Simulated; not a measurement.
# Si2N+ (triplet): from Hartree-Fock to the top rungs, cc-pVDZ

How much of the correlation energy of Si2N+ (triplet) does each wave-function method recover here?

The runs use an electronic-structure code, Gaussian basis; cc-pVDZ, core rule «outside noble gas», up to 11 orbitals frozen.

Plan: UHF; CCSD(T) on ROHF; CCSD(T) on UHF; BCCD(T) on ROHF; CISD as a restricted active space (open shells left free, so some higher excitations enter); CCSDT(Q) on ROHF; CCSDT(Q) on UHF; CASSCF and MRCISD+Q, 10 electrons in 11 orbitals; CASSCF and NEVPT2, 10 electrons in 11 orbitals.

22 further runs of the same task are left out: 1 for a known fault of the program, 10 that didn't finish, 11 set aside as unsound or not needed. Runs told in other sessions of the task aren't counted.

**1. The system**

The geometry is a PBE0/def2-TZVP stationary point (not a proven minimum) of the parent state, kept for this charge and spin.

3 atoms, charge 1, spin multiplicity 3.

Atoms are counted from 1 here; the program's logs count them from 0.

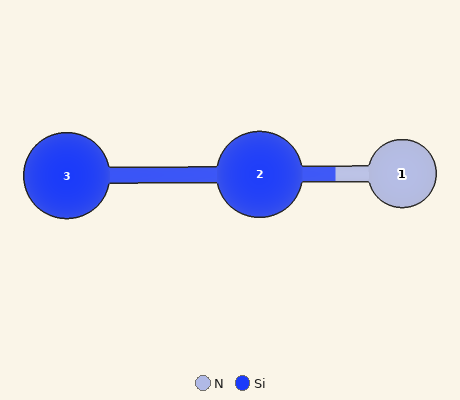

The structure; nitrogen light blue, silicon blue; atoms are numbered from 1 in the order of the file.

In the tables R marks a restricted open-shell determinant and U an unrestricted one; 'valence' is the active space of 10 electrons in 11 orbitals; energies count from the table's Hartree-Fock row.

**2. UHF**

Contents of in.yaml:

```yaml
crystal:
  periodic: [false, false, false]
  atoms:
    - {symbol: N, position_ang: [0.000000, 0.000000, -1.854900]}
    - {symbol: Si, position_ang: [0.000000, 0.000000, -0.194400]}
    - {symbol: Si, position_ang: [0.000000, 0.000000, 2.049300]}
basis:
  gaussian: {orbitals: cc-pVDZ}
total_charge: 1
magnetization: {spin_polarized: true, initial_magnetization: 2}
hamiltonian: {xc: hf}
output: {orbitals: {seedname: orbitals}}
```

Run with:

```console
> dft run in.yaml --threads 1 --pin off --events-out ev --progress --plain --max-ram 2393MiB
```

What it wrote:

```text
Functional definition: HF
  name "HF"
  cite "Fock, Z. Phys. 61, 126 (1930) doi:10.1007/BF01340294"
  parent pbe
  exchange = exact_x
  correlation = 0
506 factors; integrals over basis functions are off by at most 6.8e-4 eV
mean field evaluation 1: about -17168.6942 eV, gradient 5.7e1 eV
mean field evaluation 2: about -17168.6989 eV, gradient 5.7e1 eV
mean field evaluation 4: about -17184.5123 eV, gradient 2.3e1 eV
mean field evaluation 8: about -17192.2651 eV, gradient 2.9e0 eV
mean field evaluation 16: about -17193.4602 eV, gradient 1.3e-1 eV
mean field evaluation 32: about -17194.2195 eV, gradient 8.5e-5 eV
mean field evaluation 64: about -17192.6787 eV, gradient 3.8e-2 eV
mean field evaluation 96: about -17194.1873 eV, gradient 6.4e-1 eV
mean field evaluation 128: about -17192.6587 eV, gradient 2.7e0 eV
mean field evaluation 160: about -17193.7547 eV, gradient 3.5e-1 eV
mean field evaluation 192: about -17193.7211 eV, gradient 7.1e-1 eV
mean field evaluation 224: about -17189.6307 eV, gradient 8.2e0 eV
mean field evaluation 256: about -17192.2597 eV, gradient 2.9e0 eV
mean field evaluation 288: about -17192.2083 eV, gradient 9.7e-1 eV
mean field evaluation 320: about -17192.7998 eV, gradient 3.8e0 eV
mean field evaluation 352: about -17187.6789 eV, gradient 6.8e0 eV
mean field -17194.21945292 eV, -631.8759102342 hartree, gradient 1.1e-5 eV, S^2 2.767037; 10 other end points of the search recorded, 0 dependent functions left out
reference -17194.21945292 eV, -631.8759102342 hartree; 18, 16 occupied and 32, 34 virtual orbitals, 506 factors
Total energy: -17194.21945292 eV, -631.8759102342 hartree
```

Run time: 4.8 s. Hardware: 1 thread of Arm Neoverse V1, shared host.

From the report: ⟨S²⟩ of the determinant 2.767 (pure triplet: 2.00). The determinant of HF (⟨S²⟩ 2.77) is far from a pure spin state, so its energy mixes those of several spin states; that is harmless only where they are near-degenerate.

**3. CCSD(T) on ROHF**

in.yaml, as its differences from that of step 2:

```diff
@@ -9,4 +9,3 @@
 total_charge: 1
-magnetization: {spin_polarized: true, initial_magnetization: 2}
-hamiltonian: {xc: hf}
-output: {orbitals: {seedname: orbitals}}
+magnetization: {spin_polarized: false, initial_magnetization: 2}
+correlation: {method: ccsd_t, electrons: outside_noble_gas}
```

Same command.

What it wrote (excerpt; [...] marks lines left out):

```text
Functional definition: HF
  name "HF"
  cite "Fock, Z. Phys. 61, 126 (1930) doi:10.1007/BF01340294"
  parent pbe
[...]
506 factors; integrals over basis functions are off by at most 6.8e-4 eV
[...]
mean field -17193.20471632 eV, -631.8386193519 hartree, gradient 2.3e-6 eV, S^2 2.000000; 22 other end points of the search recorded, 0 dependent functions left out
[...]
determinant -17193.20471632 eV, -631.8386193519 hartree, with singles and doubles -17201.70346590 eV, -632.1509426384 hartree
determinant -17192.96544964 eV, -631.8298264638 hartree, with singles and doubles -17201.33438937 eV, -632.1373793261 hartree
determinant -17192.90011336 eV, -631.8274253998 hartree, with singles and doubles -17201.40165913 eV, -632.1398514442 hartree
determinant -17191.80031096 eV, -631.7870084069 hartree, with singles and doubles -17201.04214014 eV, -632.1266393652 hartree
[...]
determinant -17192.90011336 eV, -631.8274253998 hartree, with singles and doubles -17201.41453971 eV, -632.1403247969 hartree
[...]
determinant -17192.92209209 eV, -631.8282331030 hartree, with singles and doubles -17201.69159873 eV, -632.1505065280 hartree
determinant -17192.92209209 eV, -631.8282331030 hartree, with singles and doubles -17201.70120891 eV, -632.1508596956 hartree
unrestricted determinant -17194.21945292 eV, -631.8759102342 hartree, S^2 2.7670
11 core orbitals not correlated: weight in the atoms' cores, before any rotation towards them, 1.000 or more for the frozen orbitals, at most 0.000 for the correlated occupied ones
reference -17193.20471632 eV, -631.8386193519 hartree; 7, 5 occupied and 32, 34 virtual orbitals, 506 factors
second order -7.41530725 eV of doubles, -0.10573555 eV of singles
cycle   1  -8.51135535 eV  change    4.2e-6 eV  update   5.8e-6
perturbative correction -0.50114892 eV, -0.0184168833 hartree
Total energy: -17202.21722059 eV, -632.1698227752 hartree
```

It took 25 s on 1 thread of Arm Neoverse V1, shared host.

From the report: correlation -9.0125 eV; T1 0.042; largest double amplitude 0.10.

**4. CCSD(T) on UHF**

in.yaml, as its differences from that of step 3:

```diff
@@ -9,3 +9,3 @@
 total_charge: 1
-magnetization: {spin_polarized: false, initial_magnetization: 2}
+magnetization: {spin_polarized: true, initial_magnetization: 2}
 correlation: {method: ccsd_t, electrons: outside_noble_gas}
```

The command is unchanged.

What it wrote (excerpt; [...] marks lines left out):

```text
Functional definition: HF
  name "HF"
  cite "Fock, Z. Phys. 61, 126 (1930) doi:10.1007/BF01340294"
  parent pbe
[...]
506 factors; integrals over basis functions are off by at most 6.8e-4 eV
[...]
mean field -17194.21945292 eV, -631.8759102342 hartree, gradient 2.0e-6 eV, S^2 2.767037; 23 other end points of the search recorded, 0 dependent functions left out
determinant -17194.21945292 eV, -631.8759102342 hartree, with singles and doubles -17201.63701517 eV, -632.1485006193 hartree
determinant -17193.79492162 eV, -631.8603089967 hartree, with singles and doubles -17201.46918830 eV, -632.1423330956 hartree
determinant -17193.76165915 eV, -631.8590866235 hartree, with singles and doubles -17201.41891987 eV, -632.1404857646 hartree
determinant -17193.46235230 eV, -631.8480872997 hartree, with singles and doubles -17201.10314341 eV, -632.1288811939 hartree
[...]
determinant -17193.79492162 eV, -631.8603089967 hartree, with singles and doubles -17201.62449378 eV, -632.1480404667 hartree
determinant -17193.76165915 eV, -631.8590866235 hartree, with singles and doubles -17201.47100977 eV, -632.1424000331 hartree
determinant -17193.46235230 eV, -631.8480872997 hartree, with singles and doubles -17201.20191971 eV, -632.1325111558 hartree
determinant -17193.35949012 eV, -631.8443071843 hartree, with singles and doubles -17201.69467184 eV, -632.1506194626 hartree
11 core orbitals not correlated: weight in the atoms' cores, before any rotation towards them, 1.000 or more for the frozen orbitals, at most 0.000 for the correlated occupied ones
reference -17194.21945292 eV, -631.8759102342 hartree; 7, 5 occupied and 32, 34 virtual orbitals, 506 factors
second order -5.87821194 eV of doubles, -0.00000000 eV of singles
cycle   1  -7.51810658 eV  change    3.4e-6 eV  update   3.8e-6
perturbative correction -0.41277390 eV, -0.0151691611 hartree
Total energy: -17202.15033340 eV, -632.1673647162 hartree
```

It took 27 s on 1 thread of Arm Neoverse V1, shared host.

From the report: ⟨S²⟩ of the determinant 2.767 (pure triplet: 2.00); correlation -7.9309 eV; T1 0.077; largest double amplitude 0.12. The determinant of CCSD(T) (⟨S²⟩ 2.77) is far from a pure spin state, so its energy mixes those of several spin states; high orders of coupled cluster remove much of that, low ones don't.

**5. BCCD(T) on ROHF**

in.yaml, as its differences from that of step 4:

```diff
@@ -9,3 +9,3 @@
 total_charge: 1
-magnetization: {spin_polarized: true, initial_magnetization: 2}
-correlation: {method: ccsd_t, electrons: outside_noble_gas}
+magnetization: {spin_polarized: false, initial_magnetization: 2}
+correlation: {method: bccd_t, electrons: outside_noble_gas}
```

The command is unchanged.

What it wrote (excerpt; [...] marks lines left out):

```text
Functional definition: HF
  name "HF"
  cite "Fock, Z. Phys. 61, 126 (1930) doi:10.1007/BF01340294"
  parent pbe
[...]
506 factors; integrals over basis functions are off by at most 6.8e-4 eV
[...]
mean field -17193.20471632 eV, -631.8386193519 hartree, gradient 2.3e-6 eV, S^2 2.000000; 22 other end points of the search recorded, 0 dependent functions left out
[...]
determinant -17193.20471632 eV, -631.8386193519 hartree, with singles and doubles -17201.70346590 eV, -632.1509426384 hartree
determinant -17192.96544964 eV, -631.8298264638 hartree, with singles and doubles -17201.33438937 eV, -632.1373793261 hartree
determinant -17192.90011336 eV, -631.8274253998 hartree, with singles and doubles -17201.40165913 eV, -632.1398514442 hartree
determinant -17191.80031096 eV, -631.7870084069 hartree, with singles and doubles -17201.04214014 eV, -632.1266393652 hartree
[...]
determinant -17192.90011336 eV, -631.8274253998 hartree, with singles and doubles -17201.41453971 eV, -632.1403247969 hartree
[...]
determinant -17192.92209209 eV, -631.8282331030 hartree, with singles and doubles -17201.69159873 eV, -632.1505065280 hartree
determinant -17192.92209209 eV, -631.8282331030 hartree, with singles and doubles -17201.70120891 eV, -632.1508596956 hartree
unrestricted determinant -17194.21945292 eV, -631.8759102342 hartree, S^2 2.7670
11 core orbitals not correlated: weight in the atoms' cores, before any rotation towards them, 1.000 or more for the frozen orbitals, at most 0.000 for the correlated occupied ones
reference -17193.20471632 eV, -631.8386193519 hartree; 7, 5 occupied and 32, 34 virtual orbitals, 506 factors
second order -7.41530725 eV of doubles, -0.10573555 eV of singles
cycle   1  -8.42999425 eV  change    8.1e-2 eV  update   4.3e-2
[...]
cycle  17  -8.47125293 eV  change   -2.9e-6 eV  update   5.5e-6
perturbative correction -0.52947903 eV, -0.0194579954 hartree
Total energy: -17202.20544827 eV, -632.1693901503 hartree
```

Run time: 28 s. Hardware: 1 thread of Arm Neoverse V1, shared host.

From the report: correlation -9.0007 eV; largest double amplitude 0.10.

**6. CISD as a restricted active space (open shells left free, so some higher excitations enter)**

in.yaml, as its differences from that of step 5:

```diff
@@ -10,2 +10,2 @@
 magnetization: {spin_polarized: false, initial_magnetization: 2}
-correlation: {method: bccd_t, electrons: outside_noble_gas}
+correlation: {active_space: {ras: {orbitals: [5, 2, 32], electrons: 12, max_holes: 2, max_particles: 2}, fixed_orbitals: true}}
```

The command is unchanged.

What it wrote (excerpt; [...] marks lines left out):

```text
Functional definition: HF
  name "HF"
  cite "Fock, Z. Phys. 61, 126 (1930) doi:10.1007/BF01340294"
  parent pbe
[...]
506 factors; integrals over basis functions are off by at most 6.8e-4 eV
[...]
mean field -17193.20471632 eV, -631.8386193519 hartree, gradient 2.3e-6 eV, S^2 2.000000; 19 other end points of the search recorded, 0 dependent functions left out
reference -17193.20471632 eV, -631.8386193519 hartree; 18, 16 occupied and 32, 34 virtual orbitals, 506 factors
state -17200.72399721 eV, -632.1149478280 hartree
Total energy: -17200.72399721 eV, -632.1149478280 hartree
```

Wall time 7.5 s (1 thread of Arm Neoverse V1, shared host).

From the report: 63,017 determinants.

(Part 1 of 2 ends here.)
